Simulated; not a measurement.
**PdSO4 (C2/c):V_O (site 1), thermodynamic levels from a 48-atom cell**

Charge states of V_O (site 1) in PdSO4 (C2/c), set against the band edges. Model: a cell of 48 host atoms with 1 O taken out.

Calculated with an electronic-structure code; place-levels on LDA runs: charge-transition levels and formation energies with image-charge correction and potential alignment at the atomic sites.

## 1. The structure

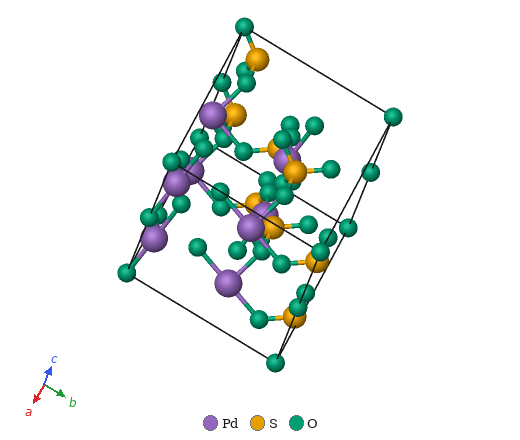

The cell as given, from a free direction (palladium purple, sulfur orange, oxygen teal). Bonds to atoms that aren't drawn are left out. Some periodic images of atoms are drawn too.

The cell holds 47 atoms: 8 Pd, 8 S and 31 O. Cell: a = 9.663 Å, b = 9.355 Å, c = 9.505 Å, α = 61.6°, β = 72.9°, γ = 59.9°. It derives from PdSO4 (space group C2/c). Nearest the centre at fractional (0.646, 0.442, 0.569): S11 at 1.48 Å, Pd8 at 1.98 Å, O23 at 2.38 Å, O19 at 2.42 Å, O43 at 2.46 Å, O20 at 2.70 Å, O26 at 2.90 Å, O37 at 2.93 Å.

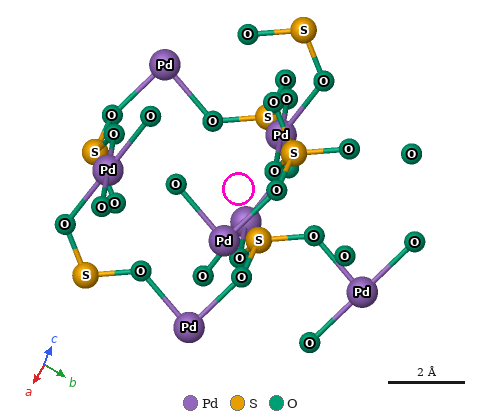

The atoms within 5 Å of the centre. A ring marks the centre wherever it is empty. Bonds to atoms that aren't drawn are left out.

The host's dielectric constants go in as inputs: principal values (3.84, 4.15, 4.88) for the electrons alone, principal values (5.25, 5.51, 6.63) with the ions, computed on the host (DFPT, LDA).

The cell's shortest repeat is 9.4 Å.

## 2. The runs of each charge state

A transition level is the Fermi level at which two charge states cost the same, so each charge needs its own total energy, at its own relaxed structure.

The atoms start from small random displacements. Forces are taken at the zone centre alone. The cell holds 1 electron more than the neutral one, with a uniform background that keeps it neutral on the whole. The electron count is odd, so at least one spin is unpaired; this run locks the moment at 1 μB.

One of the inputs; charge, spin and start change from state to state.

qm1_M1.relax/input.yaml

```yaml
crystal:
  lattice:
    - [-1.42657716, 6.12807884, 7.33403618]
    - [5.839451, 0.0, 7.30859539]
    - [7.26602816, 6.12807884, -0.02544079]
  atoms:
    - { symbol: Pd, position: [0.0, 0.5, 0.25] }
    - { symbol: Pd, position: [0.0, 0.5, 0.75] }
[... 3 atom lines left out ...]
    - { symbol: Pd, position: [0.0, 0.0, 0.75] }
    - { symbol: Pd, position: [0.5, 0.5, 0.25] }
    - { symbol: Pd, position: [0.5, 0.5, 0.75] }
[... 2 atom lines left out ...]
    - { symbol: S, position: [0.66438626, 0.58561374, 0.41438626] }
    - { symbol: S, position: [0.66438626, 0.58561374, 0.91438626] }
[... 1 atom line left out ...]
    - { symbol: S, position: [0.33561374, 0.41438626, 0.58561374] }
[... 1 atom line left out ...]
    - { symbol: S, position: [0.83561374, 0.91438626, 0.58561374] }
[... 2 atom lines left out ...]
    - { symbol: O, position: [0.66635356, 0.54505252, 0.28044555] }
    - { symbol: O, position: [0.66635356, 0.54505252, 0.78044555] }
    - { symbol: O, position: [0.03044555, 0.25814837, 0.41635356] }
[... 1 atom line left out ...]
    - { symbol: O, position: [0.53044555, 0.75814837, 0.41635356] }
[... 2 atom lines left out ...]
    - { symbol: O, position: [0.33364644, 0.45494748, 0.71955445] }
[... 1 atom line left out ...]
    - { symbol: O, position: [0.83364644, 0.95494748, 0.71955445] }
[... 1 atom line left out ...]
    - { symbol: O, position: [0.46955445, 0.24185163, 0.58364644] }
[... 6 atom lines left out ...]
    - { symbol: O, position: [0.35443972, 0.55760814, 0.43101711] }
    - { symbol: O, position: [0.35443972, 0.55760814, 0.93101711] }
    - { symbol: O, position: [0.85443972, 0.05760814, 0.43101711] }
    - { symbol: O, position: [0.85443972, 0.05760814, 0.93101711] }
[... 2 atom lines left out ...]
    - { symbol: O, position: [0.81898289, 0.59306497, 0.39556028] }
[... 3 atom lines left out ...]
    - { symbol: O, position: [0.64556028, 0.44239186, 0.06898289] }
  host:
    repeats: [1, 1, 1]
    atoms:
      - { symbol: Pd, position: [0.0, 0.5, 0.25] }
      - { symbol: Pd, position: [0.0, 0.5, 0.75] }
      # ... 46 more atoms of the perfect host
total_charge: -1
basis:
  ecutwfc: 420
  xc_grid: 2
hamiltonian:
  xc: lda
kpoints:
  mp_grid: { grid: [1, 1, 1] }
magnetization:
  spin_polarized: true
  initial_magnetization: 1
  spin_locking: { lock_magnetization: hard }
scf:
  occupations: { method: fixed }
  max_iter: 80
output:
  forces: true
  charged_corrections:
    epsilon: [[4.16, 0.0, -0.48], [0.0, 4.15, 0.0], [-0.48, 0.0, 4.56]]
    static_epsilon: [[5.67, 0.0, -0.63], [0.0, 5.51, 0.0], [-0.63, 0.0, 6.21]]
    defect_position: [0.643647, 0.451239, 0.564137]
relax:
  f_tol: 0.02
  max_steps: 80
  random_displacement: { seed: 2941 }
checkpoint:
  write: "../qm1_M1.relax.run"
  compress: false
  write_wavefunctions: true
  write_every: 100000
```

Started as:

```
$ dft run input.yaml --threads 4 --pin off --max-ram 6594MiB --backend cpu --events-out ev --progress --plain --runs-dir out
```

Defect states can disperse in a cell of this size, so the energy is taken again at a 2×2×2 shifted mesh, on the relaxed structure.

The run of this state that the levels use, under LDA:

qm1_M1.point/input.yaml

```yaml
crystal:
  checkpoint: "../qm1_M1.relax.run"
  host: checkpoint
total_charge: -1
basis:
  ecutwfc: 420
  xc_grid: 2
hamiltonian:
  xc: lda
kpoints:
  mp_grid: { grid: [2, 2, 2], shift: [0.5, 0.5, 0.5] }
magnetization:
  spin_polarized: true
  initial_magnetization: 1
  spin_locking: { lock_magnetization: hard }
scf:
  occupations: { method: fermi_dirac, width: 0.01 }
  max_iter: 80
output:
  forces: true
  eigenvalues: true
  charged_corrections:
    epsilon: [[4.16, 0.0, -0.48], [0.0, 4.15, 0.0], [-0.48, 0.0, 4.56]]
    static_epsilon: [[5.67, 0.0, -0.63], [0.0, 5.51, 0.0], [-0.63, 0.0, 6.21]]
    defect_position: [0.643647, 0.451239, 0.564137]
  eigenstates: { localisation: true }
  populations: true
  efg: {}
checkpoint:
  write: "../qm1_M1.point.run"
  compress: false
  write_wavefunctions: false
  write_every: 100000
```

Relaxations under LDA at the zone centre alone; times on 4 threads of Arm Neoverse V2, shared host:

| charge | moment (μB) | occupations | outcome | steps | largest displacement against the far atoms (Å) | time |
| --- | --- | --- | --- | --- | --- | --- |
| −1 | 1 | fixed | converged | 12 | 0.42 | 78 s |
| 0 | 0 | fixed | converged | 10 | 0.60 | 29 s |
| +1 | 1 | fixed | converged | 12 | 0.56 | 89 s |
| +2 | 0 | fixed | not converged | - | - | 15 s |
| +2 | 0 | fermi-dirac | converged | 11 | 0.53 | 46 s |

Single points under LDA at a 2×2×2 shifted mesh; times on 4 threads of Arm Neoverse V2, shared host:

| charge | moment (μB) | occupations | outcome | time |
| --- | --- | --- | --- | --- |
| −1 | 1 | fermi-dirac | converged | 97 s |
| 0 | 0 | fermi-dirac | converged | 40 s |
| +1 | 1 | fermi-dirac | converged | 2.4 min |
| +2 | 0 | fermi-dirac | converged | 49 s |

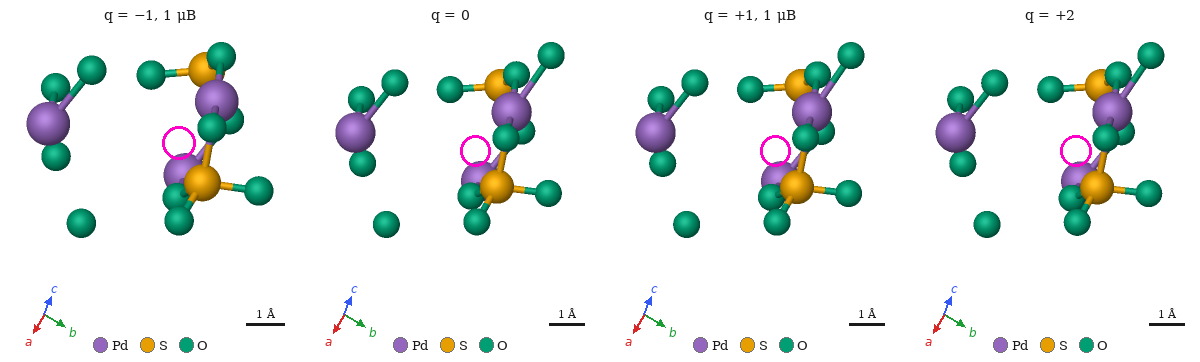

The structures near the centre after relaxation with LDA, by charge. A ring marks the centre wherever it is empty. Bonds to atoms that aren't drawn are left out.

Distances (Å) from the ideal centre to the nearest atoms after relaxation with LDA:

| charge | moment (μB) | 1. | 2. | 3. | 4. | 5. | 6. |
| --- | --- | --- | --- | --- | --- | --- | --- |
| −1 | 1 | S 1.23 | Pd 1.63 | O 2.02 | O 2.24 | O 2.48 | O 2.75 |
| 0 | 0 | S 1.21 | Pd 1.68 | O 1.90 | O 2.23 | O 2.45 | O 2.68 |
| +1 | 1 | S 1.21 | Pd 1.69 | O 1.93 | O 2.22 | O 2.45 | O 2.70 |
| +2 | 0 | S 1.22 | Pd 1.70 | O 1.95 | O 2.23 | O 2.46 | O 2.70 |

## 3. place-levels, LDA

A charged cell interacts with its images and the background, and its potential has another zero than the host's. place-levels removes the first by a point-charge model, screened by the static dielectric constant since the ions have relaxed around the charge, and the second by comparing potentials at atoms far from the defect.

The host is a run of the defect-free crystal in the same cutoffs, grids and k-points, so that basis and sampling errors cancel in part in the differences. The host is run in a cell of 24 atoms on a matching mesh. Its band edges are searched through the zone by a band path, so the gap is smaller than, or equal to, that on the mesh. Chemical potentials are energies per atom of O (O2 molecule), run with the same functional and cutoff.

levels.point.yaml

```yaml
host:
  run: host.point.run
states: [qm1_M1.point.run, q0.point.run, qp1_M1.point.run, qp2.point.run]
geometry_from:
  qm1_M1.point.run: qm1_M1.relax.run
  q0.point.run: q0.relax.run
  qp1_M1.point.run: qp1_M1.relax.run
  qp2.point.run: qp2.relax_smeared.run
  host.point.run: host.relax.run
chemical_potentials:
  O:
    energy: -552.351713
    dataset: "<sha256 of the dataset>"
```

Started as:

```
$ dft place-levels levels.point.yaml -- --threads 4 --pin off --max-ram 6594MiB
```

Numbers of over 12 decimals in the logs are rounded to 6 here.

The program printed:

```text
[... repeated set-up lines and file paths are left out, and long positions are rounded to six places ...]
(+2/+1) 0.000 eV above the valence edge (-1.055 eV without the band-filling correction), 1.253 eV under the conduction edge
(+1/0) 0.000 eV above the valence edge (-0.450 eV without the band-filling correction), 1.253 eV under the conduction edge
(0/-1) 1.253 eV above the valence edge (+1.327 eV without the band-filling correction), 0.000 eV under the conduction edge
formation energy of charge +2: +2.703 eV with the Fermi level at the valence edge
formation energy of charge +1: +2.703 eV with the Fermi level at the valence edge
formation energy of charge 0: +2.703 eV with the Fermi level at the valence edge
formation energy of charge -1: +3.956 eV with the Fermi level at the valence edge
  edges by lda, gap 1.253 eV; the host is sampled to repeats of 19.01 Å
  the defect's cells are sampled to repeats of 19.01 Å, like sampling
  charge +2: -78901.5257 eV with its correction of +0.677 eV, at epsilon [[5.67, 0, -0.63], [0, 5.51, 0], [-0.63, 0, 6.21]], aligned at sites: -0.4921 eV, mean over 21 atomic sites at or beyond 4.68 Å from the host's site at [0.6459, 0.4419, 0.5692] by the [...]
  states[3] (qp2.point.run): levels filled in part (TS 0.017 eV): its energy is of no whole electron's
  charge +1: -78897.1560 eV with its correction of +0.127 eV, at epsilon [[5.67, 0, -0.63], [0, 5.51, 0], [-0.63, 0, 6.21]], aligned at sites: -0.2884 eV, mean over 21 atomic sites at or beyond 4.68 Å from the host's site at [0.6459, 0.4419, 0.5692] by the [...]
  states[2] (qp1_M1.point.run): levels filled in part (TS 0.009 eV): its energy is of no whole electron's
  charge 0: +0.000 eV for its dipole among its images, +0.000 omitted
  charge -1: -78885.4290 eV with its correction of +0.390 eV, at epsilon [[5.67, 0, -0.63], [0, 5.51, 0], [-0.63, 0, 6.21]], aligned at sites: +0.0250 eV, mean over 21 atomic sites at or beyond 4.68 Å from the host's site at [0.6459, 0.4419, 0.5692] by the [...]
  of states[3] (qp2.point.run): how wide its charge is, is not read beside other atoms or cores, and a band state would take no correction. [...]
  of states[2] (qp1_M1.point.run): how wide its charge is, is not read beside other atoms or cores, and a band state would take no correction. [...]
  of states[1] (q0.point.run): its displacements don't fall off away from the defect: farther atoms stand 0.09 Å off the host's places. [...]
  of states[0] (qm1_M1.point.run): how wide its charge is, is not read beside other atoms or cores, and a band state would take no correction. [...]
```

Run time: 0.21 s. Hardware: 4 threads of Arm Neoverse V2, shared host.

Under LDA the gap is 1.25 eV, (+2/+1) 0.00 (with band filling), (+1/0) 0.00 (with band filling), (0/−1) 1.25 (with band filling) eV.

Levels between the charges placed, in eV above the valence top:

|  | gap (eV) | (+2/+1) | (+1/0) | (0/−1) |
| --- | --- | --- | --- | --- |
| LDA | 1.25 | 0.00 | 0.00 | 1.25 |

Corrections by state:

| charge | moment (μB) | image terms and alignment (eV) | band filling (eV) | ε used | over the lowest of its charge, as the program ranks them, band filling apart (eV) |
| --- | --- | --- | --- | --- | --- |
| +2 | 0.0 | 0.677 | -1.506 | principal values (5.25, 5.51, 6.63) | 0.000 |
| +1 | 1.0 | 0.127 | -0.450 | principal values (5.25, 5.51, 6.63) | 0.000 |
| 0 | 0.0 | 0.000 | - | - | 0.000 |
| −1 | 1.0 | 0.390 | -0.074 | principal values (5.25, 5.51, 6.63) | 0.000 |

From the program's caveats on the states, each cut to its opening words:

- charge +2, +1 (1 μB), −1 (1 μB): how wide its charge is, is not read beside other atoms or cores, and a band state would take no correction
- charge +2: a band-filling correction moves a carrier to the host's band edge, which changes its energy by -1.506 eV
- charge +2: the host's ions (past the first shell or, of a walk that freed a part, those that it held) aren't shown at rest: they stand up to 0.531 Å off their sites, 2.94 [...]
- charge +2: its displacements don't fall off away from the defect: farther atoms stand 0.083 Å off the host's places
- charge +1 (1 μB): a band-filling correction moves a carrier to the host's band edge, which changes its energy by -0.450 eV
- charge +1 (1 μB): the host's ions (past the first shell or, of a walk that freed a part, those that it held) aren't shown at rest: they stand up to 0.563 Å off their sites, 6.05 [...]
- charge +1 (1 μB): its displacements don't fall off away from the defect: farther atoms stand 0.085 Å off the host's places
- charge +1 (1 μB): its moments are held at its close (magnetization.spin_locking), by a field of 0.014 eV a Bohr magneton, and its energy and levels are of the state that this [...]
- charge 0: its displacements don't fall off away from the defect: farther atoms stand 0.09 Å off the host's places
- charge −1 (1 μB): a band-filling correction moves a carrier to the host's band edge, which changes its energy by -0.074 eV
- charge −1 (1 μB): its sublattices stand up to 0.0921 Å off the host's, which by the two runs' forces adds about +0.03 eV to its energy against the host's, and moves the band [...]
- charge −1 (1 μB): its displacements don't fall off away from the defect: farther atoms stand 0.091 Å off the host's places
- charge −1 (1 μB): it set out from the moments of a save, which an earlier run chose

Formation energies (eV), elemental references (Δμ(O) = 0.00 eV):

| charge | Fermi level at the valence top | at the conduction bottom |
| --- | --- | --- |
| +2 | 2.70 | 5.21 |
| +1 | 2.70 | 3.96 |
| 0 | 2.70 | 2.70 |
| −1 | 3.96 | 2.70 |

## 4. Placing the levels, PBEsol

PBEsol on the same structure is run to see how far the result rests on the functional, though not on the errors that semilocal functionals share; the sampling changes too, to the zone centre alone, so differences hold both changes.

qm1_M1.pbesol/input.yaml, as its differences from qm1_M1.point/input.yaml of step 2:

```diff
@@ -8,5 +8,5 @@
 hamiltonian:
-  xc: lda
+  xc: pbesol
 kpoints:
-  mp_grid: { grid: [2, 2, 2], shift: [0.5, 0.5, 0.5] }
+  mp_grid: { grid: [1, 1, 1] }
 magnetization:
@@ -29,3 +29,4 @@
 checkpoint:
-  write: "../qm1_M1.point.run"
+  read: "../qm1_M1.relax.run"
+  write: "../qm1_M1.pbesol.run"
   compress: false
```

Elapsed: 16 s, on 4 threads; peak memory 1.2 GiB.

levels.pbesol.yaml

```yaml
host:
  run: host.pbesol.run
states: [qm1_M1.pbesol.run, q0.pbesol.run, qp1_M1.pbesol.run, qp2.pbesol.run]
geometry_from:
  qm1_M1.pbesol.run: qm1_M1.relax.run
  q0.pbesol.run: q0.relax.run
  qp1_M1.pbesol.run: qp1_M1.relax.run
  qp2.pbesol.run: qp2.relax_smeared.run
  host.pbesol.run: host.relax.run
chemical_potentials:
  O:
    energy: -558.282649
    dataset: "<sha256 of the dataset>"
```

Started as:

```
$ dft place-levels levels.pbesol.yaml -- --threads 4 --pin off --max-ram 6594MiB
```

The program printed:

```text
[...]
(0/-1) 1.096 eV above the valence edge, 0.213 eV under the conduction edge
formation energy of charge +2: +2.353 eV with the Fermi level at the valence edge
formation energy of charge +1: +2.353 eV with the Fermi level at the valence edge
formation energy of charge 0: +2.353 eV with the Fermi level at the valence edge
formation energy of charge -1: +3.449 eV with the Fermi level at the valence edge
  edges by pbesol, gap 1.308 eV; the host is sampled to repeats of 9.35 Å
[... the lines on each state left out ...]
```

Wall time 0.2 s (4 threads).

Under PBEsol the gap is 1.31 eV, (+2/+1) 0.00 (with band filling), (+1/0) 0.00 (with band filling), (0/−1) 1.10 eV; the stage before (LDA, at other k-points) gave a gap of 1.25 eV and levels within 0.16 eV of these.

## 5. What a wrong or other choice does

A choice is tested by changing it alone.

levels.try0.yaml is levels.point.yaml with these lines changed:

```diff
+epsilon: 500.0
+static_epsilon: 500.0
```

Started as:

```
$ dft place-levels levels.try0.yaml -- --threads 4 --pin off --max-ram 6594MiB
```

The program printed:

```text
[...]
(0/-1) 1.035 eV above the valence edge, 0.218 eV under the conduction edge
formation energy of charge +2: +2.703 eV with the Fermi level at the valence edge
formation energy of charge +1: +2.703 eV with the Fermi level at the valence edge
formation energy of charge 0: +2.703 eV with the Fermi level at the valence edge
formation energy of charge -1: +3.737 eV with the Fermi level at the valence edge
  edges by lda, gap 1.253 eV; the host is sampled to repeats of 19.01 Å
[... the lines on each state left out ...]
```

Wall time 0.2 s (4 threads of Arm Neoverse V2, shared host).

The change: a very large dielectric constant, which removes the point-charge term and changes the alignment.

Levels in eV above the valence top; the changed ones are not the defect's:

|  | gap (eV) | (+2/+1) | (+1/0) | (0/−1) |
| --- | --- | --- | --- | --- |
| changed | 1.25 | 0.00 | 0.00 | 1.03 |
| as set up | 1.25 | 0.00 | 0.00 | 1.25 |

The largest shift is 0.22 eV, band-filling terms included.

## 6. Side by side

Levels between neighbouring charges, in eV above each run's own valence top:

|  | gap (eV) | (+2/+1) | (+1/0) | (0/−1) | CPU time a state at this stage (restarts are quicker than cold starts) |
| --- | --- | --- | --- | --- | --- |
| LDA, 2×2×2 shifted mesh | 1.25 | 0.00 | 0.00 | 1.25 | 5.4 min |
| PBEsol on LDA structures, zone centre alone | 1.31 | 0.00 | 0.00 | 1.10 | 42 s |

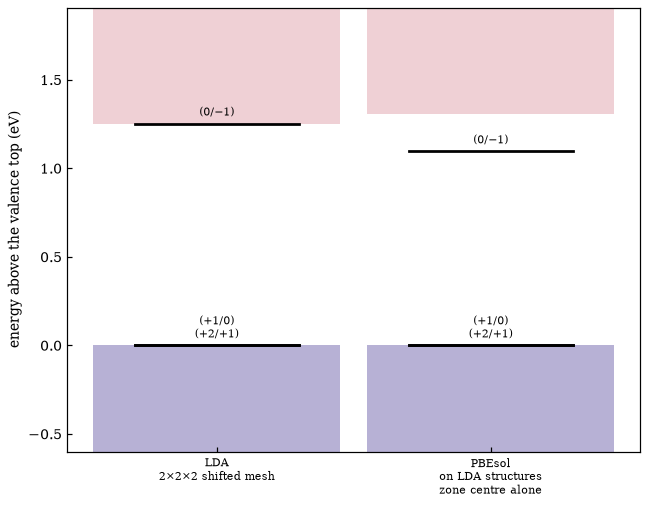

Levels between stable charges at each rung, each against its own band edges (shaded).

## 7. Outcome

- gap of the host: 1.25 eV (LDA)
- level (plus 2/plus 1): 0.00 eV above the valence top (-1.06 eV above the valence top without the band-filling term)
- level (plus 1/0): 0.00 eV above the valence top (-0.45 eV above the valence top without the band-filling term)
- level (0/minus 1): 1.25 eV above the valence top, at the conduction bottom (1.33 eV above the valence top without the band-filling term)
- lowest of the charges placed, just above the valence top (0.02 eV): 0
- lowest of the charges placed, just below the conduction bottom (0.02 eV): 0
- lowest formation energy at mid-gap of the charges run, elemental references: 2.70 eV

In words: Of the charges placed (−1, 0, +1 and +2), 0 is the lowest from 0.02 eV above the valence top to 0.02 eV below the conduction bottom, a gap of 1.25 eV. States placed: +2 at 0 μB; +1 at 1 μB; 0 at 0 μB; −1 at 1 μB. Other spin states or structures, where not listed, weren't placed. The program finds carriers beyond a band edge of the host and adds a band-filling term at charge −1 (-0.07 eV), +1 (-0.45 eV) and +2 (-1.51 eV); steps to such a charge show no bound level, and a defect level inside a band would be read the same way. Charge +2 ran without spin polarisation alone, with filled and empty levels under 1 eV apart; a triplet, if lower, would move its levels. What this leaves open: LDA makes the gap too small and tends to spread out bound carriers; where a gas molecule sets a chemical potential or the host's formation energy, its binding is uncorrected; spin–orbit coupling, which can matter with heavy atoms, is left out; force components of up to 0.27 eV/Å remain in a run at the final settings.

[Logs are printed without paths, hosts, clocks, repeated set-up lines and the standing remarks that a program may print on its own settings, such as how far it seeks lower states.]

[Hosts, paths, dates, database ids (printed as entryN), source tags and the programs' standing remarks are cut or masked in the printed files.]

[Where a table of states has a column of steps, it counts the stored structures, which are thinned; the runs took as many ionic steps or more.]

[A defect's name tells the site on which it was built; relaxed atoms can leave that site.]

[For some hosts the program warned that the k-mesh of the response run may be too coarse for force constants and the static dielectric constant; such warnings are not shown here.]
